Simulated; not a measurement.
# Vibrational spectrum of crystalline Sr

Strontium (Sr, space group Fm3̄m, No. 225); a = 6.021 Å. Frequencies computed with PBE by density-functional perturbation theory on 4 × 4 × 4 wavevectors, at the computed lattice constants. The density of states beside it is slightly smoothed.

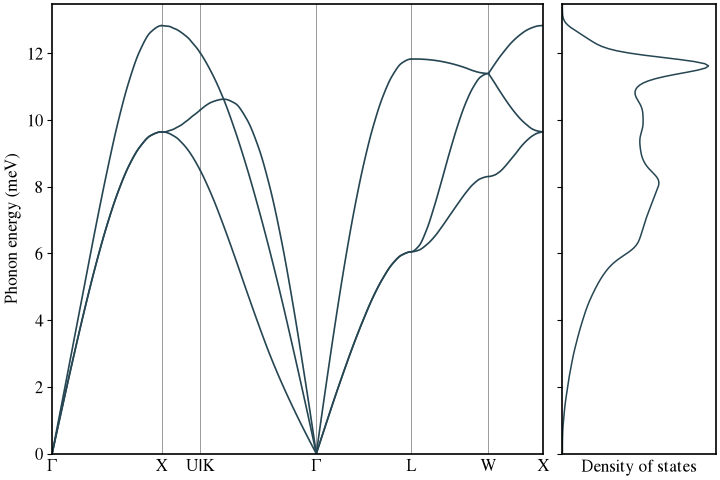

## Questions

1. What is the highest frequency on the path, in meV and in cm⁻¹?
2. Which of the acoustic branches coincide along a line from Γ?
3. How many atoms does the primitive cell hold, judging by the number of branches?
4. What do the slopes of the acoustic branches at Γ tell?

## Answers

1. 12.8 meV, which is 104 cm⁻¹.
2. Along Γ–X, for example, the two lowest branches coincide: they are the transverse acoustic pair, which reaches 9.6 meV at X.
3. One: there are 3 branches, three for each atom.
4. The slopes of the acoustic branches next to Γ give speeds of sound towards X of 2.2 km/s for the two transverse waves and 2.5 km/s for the longitudinal one.

The run (DFPT phonons and electron-phonon coupling, PBE, Sr, 1 atom, k-mesh 12×12×12, cutoff 420 eV, q-mesh 4×4×4, dense mesh 16×16×16) took 2.6 min on 4 threads of Arm Neoverse V2, shared host.
